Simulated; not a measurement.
**CH4 (singlet): one geometry, many settings at distance C1–H3 = 0.972 Å**

What do other methods and options give for CH4 (singlet) at this geometry, and how long do they take?

Program: an electronic-structure code, Gaussian basis. Level of theory: the settings change from run to run. These are calculated values, not measurements.

18 further runs of the same task are left out: 13 that didn't finish, 5 set aside as unsound or not needed.

## 1. The system

The geometry derives from a PBE0/def2-TZVP stationary point (not a proven minimum). One bond is set to the value named and the two fragments are kept rigid.

5 atoms, charge 0, spin multiplicity 1.

Atoms are counted from 1 here; the program's logs count them from 0.

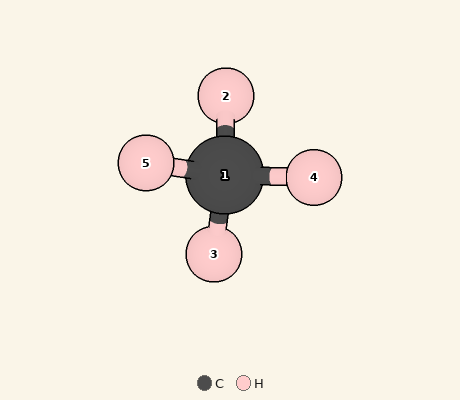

The geometry (carbon dark grey, hydrogen pink); atoms are numbered from 1 in the order of the file.

## 2. CCSDT(Q)/B on RHF/6-31G

Contents of in.yaml:

```yaml
crystal:
  periodic: [false, false, false]
  atoms:
    - {symbol: C, position_ang: [-0.004283, -0.004251, 0.004266]}
    - {symbol: H, position_ang: [0.623753, 0.625760, 0.633488]}
    - {symbol: H, position_ang: [-0.567689, -0.563331, 0.565324]}
    - {symbol: H, position_ang: [-0.630878, 0.623915, -0.628231]}
    - {symbol: H, position_ang: [0.625855, -0.635694, -0.621409]}
basis:
  gaussian: {orbitals: 6-31G}
magnetization: {spin_polarized: false}
correlation: {method: ccsdt_q_b, electrons: outside_noble_gas}
```

Command:

```sh
$ dft run in.yaml --threads 1 --pin off --events-out ev --progress --plain --max-ram 2393MiB
```

Standard output:

```text
Functional definition: HF
  name "HF"
  cite "Fock, Z. Phys. 61, 126 (1930) doi:10.1007/BF01340294"
  parent pbe
  exchange = exact_x
  correlation = 0
395 factors; integrals over basis functions are off by at most 3.5e-8 eV
mean field evaluation 1: about -1092.3558 eV, gradient 1.7e1 eV
mean field evaluation 2: about -1092.3508 eV, gradient 1.7e1 eV
mean field evaluation 4: about -1093.0835 eV, gradient 1.1e0 eV
mean field evaluation 8: about -1093.0873 eV, gradient 2.2e-7 eV
mean field evaluation 16: about -1093.0873 eV, gradient 2.0e-3 eV
mean field -1093.08730319 eV, -40.1702174709 hartree, gradient 2.8e-6 eV, S^2 0.000000; 1 other end points of the search recorded, 0 dependent functions left out
1 core orbitals not correlated: weight in the atoms' cores, before any rotation towards them, 1.000 or more for the frozen orbitals, at most 0.000 for the correlated occupied ones
reference -1093.08730319 eV, -40.1702174709 hartree; 4, 4 occupied and 12, 12 virtual orbitals, 395 factors
second order -2.62485225 eV of doubles, -0.00000000 eV of singles
cycle   1  -2.98068557 eV  change   -3.6e-1 eV  update   4.1e-2
cycle   2  -3.16432268 eV  change   -1.8e-1 eV  update   1.5e-2
cycle   3  -3.17538455 eV  change   -1.1e-2 eV  update   3.2e-3
cycle   4  -3.17582549 eV  change   -4.4e-4 eV  update   1.0e-3
cycle   5  -3.17573877 eV  change    8.7e-5 eV  update   2.2e-4
cycle   6  -3.17575610 eV  change   -1.7e-5 eV  update   3.9e-5
cycle   7  -3.17578455 eV  change   -2.8e-5 eV  update   1.1e-5
cycle   8  -3.17578671 eV  change   -2.2e-6 eV  update   1.9e-6
cycle   9  -3.17578549 eV  change    1.2e-6 eV  update   4.4e-7
cycle  10  -3.17578559 eV  change   -1.0e-7 eV  update   1.0e-7
perturbative correction -0.00223275 eV, -0.0000820520 hartree
Total energy: -1096.26532152 eV, -40.2870074907 hartree
```

Run time: 0.51 s. Hardware: 1 thread of Arm Neoverse V1, shared host.

From the report: correlation -3.1780 eV; T1 0.003; largest double amplitude 0.05.

## 3. CCSD(T)/pcseg-2

Edit in.yaml of step 2 so:

```diff
@@ -9,4 +9,5 @@
 basis:
-  gaussian: {orbitals: 6-31G}
+  gaussian: {orbitals: pcseg-2}
 magnetization: {spin_polarized: false}
-correlation: {method: ccsdt_q_b, electrons: outside_noble_gas}
+hamiltonian: {xc: {name: B3LYP}}
+correlation: {method: ccsd_t, electrons: all, diis_vectors: 1}
```

Same command.

Standard output (excerpt; [...] marks lines left out):

```text
Functional definition: B3LYP
  name "B3LYP"
  cite "Stephens, Devlin, Chabalowski & Frisch, J. Phys. Chem. 98, 11623 (1994) doi:10.1021/j100096a001"
  cite "Becke, Phys. Rev. A 38, 3098 (1988) doi:10.1103/PhysRevA.38.3098"
  cite "Lee, Yang & Parr, Phys. Rev. B 37, 785 (1988) doi:10.1103/PhysRevB.37.785"
  cite "Vosko, Wilk & Nusair, Can. J. Phys. 58, 1200 (1980) doi:10.1139/p80-159"
[...]
476 factors; integrals over basis functions are off by at most 1.1e-3 eV
[...]
mean field -1102.85383989 eV, -40.5291310749 hartree, gradient 2.3e-6 eV, S^2 0.000000; 0 other end points of the search recorded, 0 dependent functions left out
reference -1093.80387982 eV, -40.1965511766 hartree; 5, 5 occupied and 81, 81 virtual orbitals, 476 factors
second order -5.64337364 eV of doubles, -0.15081633 eV of singles
cycle   1  -6.06732331 eV  change   -2.8e-1 eV  update   4.2e-2
[...]
cycle   9  -6.21645570 eV  change    3.0e-6 eV  update   4.1e-6
perturbative correction -0.17154357 eV, -0.0063041099 hartree
Total energy: -1100.19187910 eV, -40.4313058199 hartree
```

It took 1.9 s on 1 thread of Arm Neoverse V1, shared host.

From the report: correlation -6.3880 eV; T1 0.008; largest double amplitude 0.04. The orbitals are Kohn-Sham ones, so correlation energy and T1 don't compare with those on Hartree-Fock orbitals.

## 4. CASSCF(2,10)/6-31G

Edit in.yaml of step 3 so:

```diff
@@ -9,5 +9,3 @@
 basis:
-  gaussian: {orbitals: pcseg-2}
-magnetization: {spin_polarized: false}
-hamiltonian: {xc: {name: B3LYP}}
-correlation: {method: ccsd_t, electrons: all, diis_vectors: 1}
+  gaussian: {orbitals: 6-31G}
+correlation: {active_space: {window: {electrons: 2, orbitals: 10}}}
```

The command is unchanged.

Standard output:

```text
Functional definition: HF
  name "HF"
  cite "Fock, Z. Phys. 61, 126 (1930) doi:10.1007/BF01340294"
  parent pbe
  exchange = exact_x
  correlation = 0
255 factors; integrals over basis functions are off by at most 2.2e-4 eV
mean field evaluation 1: about -1092.3558 eV, gradient 1.7e1 eV
mean field evaluation 2: about -1092.3508 eV, gradient 1.7e1 eV
mean field evaluation 4: about -1093.0835 eV, gradient 1.1e0 eV
mean field evaluation 8: about -1093.0873 eV, gradient 2.1e-7 eV
mean field -1093.08727333 eV, -40.1702163737 hartree, gradient 2.7e-6 eV, S^2 0.000000; 0 other end points of the search recorded, 0 dependent functions left out
reference -1093.08727333 eV, -40.1702163737 hartree; 5, 5 occupied and 12, 12 virtual orbitals, 255 factors
state -1093.63117701 eV, -40.1902044653 hartree
Total energy: -1093.63117701 eV, -40.1902044653 hartree
```

Run time: 1.4 s. Hardware: 1 thread of Arm Neoverse V1, shared host.

From the report: 100 determinants; active occupations 1.98, 0.02, 0.00, 0.00, 0.00, 0.00, 0.00, 0.00, 0.00, 0.00.

## 5. CCSDT(Q)/6-31G

Edit in.yaml of step 4 so:

```diff
@@ -10,2 +10,6 @@
   gaussian: {orbitals: 6-31G}
-correlation: {active_space: {window: {electrons: 2, orbitals: 10}}}
+magnetization: {spin_polarized: false}
+hamiltonian: {xc: {name: r2SCAN}}
+correlation: {method: ccsdt_q, electrons: outside_noble_gas}
+scf: {omitted_lower_state_checks: [cluster_reference]}
+output: {forces: true}
```

Same command.

Standard output (excerpt; [...] marks lines left out):

```text
Functional definition: r2SCAN
  name "r2SCAN"
  cite "Furness, Kaplan, Ning, Perdew & Sun, J. Phys. Chem. Lett. 11, 8208 (2020) doi:10.1021/acs.jpclett.0c02405"
  cite "Furness, Kaplan, Ning, Perdew & Sun, J. Phys. Chem. Lett. 11, 9248 (2020) doi:10.1021/acs.jpclett.0c03077"
  parent r2scan
[...]
395 factors; integrals over basis functions are off by at most 3.5e-8 eV
[...]
mean field -1101.01095464 eV, -40.4614062909 hartree, gradient 8.2e-7 eV, S^2 0.000000; 0 other end points of the search recorded, 0 dependent functions left out
1 core orbitals not correlated: weight in the atoms' cores, before any rotation towards them, 1.000 or more for the frozen orbitals, at most 0.000 for the correlated occupied ones
reference -1093.05151429 eV, -40.1689022532 hartree; 4, 4 occupied and 12, 12 virtual orbitals, 395 factors
second order -2.63296136 eV of doubles, -0.02891040 eV of singles
cycle   1  -3.00138041 eV  change   -3.4e-1 eV  update   4.2e-2
[...]
cycle  10  -3.19887756 eV  change   -1.4e-7 eV  update   9.5e-8
perturbative correction -0.00234775 eV, -0.0000862781 hartree
[...]
Total energy: -1096.25273960 eV, -40.2865451134 hartree
Atom 0 at    -0.004283    -0.004251     0.004266 Å, force     3.228855     3.204124    -3.215458 eV/Å
Atom 1 at     0.623753     0.625760     0.633488 Å, force     0.279280     0.279382     0.137225 eV/Å
Atom 2 at    -0.567689    -0.563331     0.565324 Å, force    -3.652078    -3.624042     3.636862 eV/Å
Atom 3 at    -0.630878     0.623915    -0.628231 Å, force    -0.136032     0.278748    -0.280432 eV/Å
Atom 4 at     0.625855    -0.635694    -0.621409 Å, force     0.279975    -0.138211    -0.278197 eV/Å
Dipole moment:    -0.009391    -0.009319     0.009352 e Å
Checks for a lower state left out: cluster_reference
```

Run time: 2.5 s. Hardware: 1 thread of Arm Neoverse V1, shared host.

From the report: correlation -3.2012 eV; T1 0.008; largest double amplitude 0.05. The orbitals are Kohn-Sham ones, so correlation energy and T1 don't compare with those on Hartree-Fock orbitals.

## 6. CCSDT(Q)/B/def2-SVP

Contents of in.yaml:

```yaml
crystal:
  periodic: [false, false, false]
  atoms:
    - {symbol: C, position_ang: [-0.004283, -0.004251, 0.004266]}
    - {symbol: H, position_ang: [0.623753, 0.625760, 0.633488]}
    - {symbol: H, position_ang: [-0.567689, -0.563331, 0.565324]}
    - {symbol: H, position_ang: [-0.630878, 0.623915, -0.628231]}
    - {symbol: H, position_ang: [0.625855, -0.635694, -0.621409]}
basis:
  gaussian: {orbitals: def2-SVP}
magnetization: {spin_polarized: true, initial_magnetization: 0}
hamiltonian: {xc: {name: PBE0}}
correlation: {method: ccsdt_q_b, electrons: valence}
```

The command is unchanged.

Standard output (excerpt; [...] marks lines left out):

```text
Functional definition: PBE0
  name "PBE0"
  cite "Adamo & Barone, J. Chem. Phys. 110, 6158 (1999) doi:10.1063/1.478522"
  cite "Perdew, Burke & Ernzerhof, Phys. Rev. Lett. 77, 3865 (1996) doi:10.1103/PhysRevLett.77.3865"
  parent pbe
[...]
638 factors; integrals over basis functions are off by at most 1.6e-7 eV
[...]
mean field -1099.76258383 eV, -40.4155295098 hartree, gradient 4.8e-6 eV, S^2 0.000000; 0 other end points of the search recorded, 0 dependent functions left out
1 core orbitals not correlated: weight in the atoms' cores, before any rotation towards them, 1.000 or more for the frozen orbitals, at most 0.000 for the correlated occupied ones
reference -1092.65178452 eV, -40.1542124550 hartree; 4, 4 occupied and 29, 29 virtual orbitals, 638 factors
second order -4.43368678 eV of doubles, -0.07002197 eV of singles
cycle   1  -4.90337538 eV  change   -4.0e-1 eV  update   4.5e-2
[...]
cycle  10  -5.15952757 eV  change    9.7e-7 eV  update   2.3e-7
perturbative correction -0.00350510 eV, -0.0001288101 hartree
Total energy: -1097.81481719 eV, -40.3439504060 hartree
```

It took 11 s on 1 thread of Arm Neoverse V1, shared host.

From the report: ⟨S²⟩ of the determinant 0.000 (pure singlet: 0.00); correlation -5.1630 eV; T1 0.007; largest double amplitude 0.03. The orbitals are Kohn-Sham ones, so correlation energy and T1 don't compare with those on Hartree-Fock orbitals.

## 7. All runs side by side

Where basis and cores are those of an earlier FCI/6-31G run (-1096.2654 eV), and the state is the same kind, the miss against it is given.

| level | correlated | functions | energy (eV) | from FCI (meV) | time |
| --- | --- | --- | --- | --- | --- |
| CCSDT(Q)/B on RHF/6-31G | outside noble gas | 17 | -1096.2653 | 0.1 | 0.51 s |
| CCSD(T)/pcseg-2 (on B3LYP orbitals) | all | 86 | -1100.1919 |  | 1.9 s |
| CASSCF(2,10)/6-31G |  | 17 | -1093.6312 | 2634.2 | 1.4 s |
| CCSDT(Q)/6-31G (on r2SCAN orbitals) | outside noble gas | 17 | -1096.2527 | 12.7 | 2.5 s |
| CCSDT(Q)/B/def2-SVP (on PBE0 orbitals) | valence | 34 | -1097.8148 |  | 11 s |

## 8. What came out

```
quantity                                         value
    runs                                             5
quickest               CCSDT(Q)/B on RHF/6-31G, 0.51 s
 slowest  CCSDT(Q)/B/def2-SVP (on PBE0 orbitals), 11 s
```

In words: Total energies in different bases, with other cores or another treatment of relativity can't be set against each other. CCSDT(Q)/B/def2-SVP (on PBE0 orbitals) took 21 times as long as CCSDT(Q)/B on RHF/6-31G; the jobs differ in more than the method. Among the correlated runs with a miss given, it spans +0 to +13 meV. Hartree-Fock, CASSCF and CASCI lack dynamic correlation by design. Cores frozen from Kohn-Sham orbitals shift the total energy.
